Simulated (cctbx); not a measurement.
# Al: X-ray structure factors against experiment

Al, cubic, space group Fm3̄m (No. 225); a = 4.050 Å. The computed values come from a PBE density from GPAW (a 700 eV cutoff and 17 × 17 × 17 k-points); “free atoms” stands for superposed spherical atoms, computed with PBE as well. The measured values come from differential quantitative convergent-beam electron diffraction (P. N. H. Nakashima, arXiv:2002.01562 (2020), quoting the QCBED work of Nakashima, Smith, Etheridge and Muddle). Values are per atom (the cell's value over the absolute value of its phase sum).

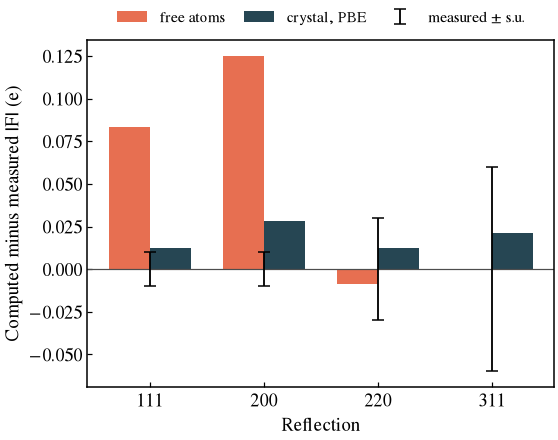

| reflection | measured (e) | free atoms (e) | crystal (e) |
| --- | --- | --- | --- |
| 111 | 8.87 ± 0.01 | 8.954 | 8.883 |
| 200 | 8.37 ± 0.01 | 8.495 | 8.399 |
| 220 | 7.31 ± 0.03 | 7.301 | 7.322 |
| 311 | 6.64 ± 0.06 | 6.640 | 6.661 |

Summed over the reflections shown, the free atoms miss the measurement by 0.70 % and the crystal's density by 0.24 %. Bonding explains most of this misfit. The largest miss of the computed density is on 200: 8.399 e against 8.37 ± 0.01 e measured.

Wall times in the study that this comes from, which may hold more runs than are used here (Al), on shared hosts:

| program | run | level | atoms | k-mesh | cutoff | hardware | wall time |
| --- | --- | --- | --- | --- | --- | --- | --- |
| GPAW | SCF and density | PBE | 1 | 17×17×17 | 700 eV | 4 MPI ranks of Arm Neoverse V1 | 6.3 s |
| cctbx | structure factors | – | – | – | – | 1 thread of Arm Neoverse V1 | 0.31 s |

Each time is that of one step. Some steps read the files of earlier runs, which need not all be listed here.
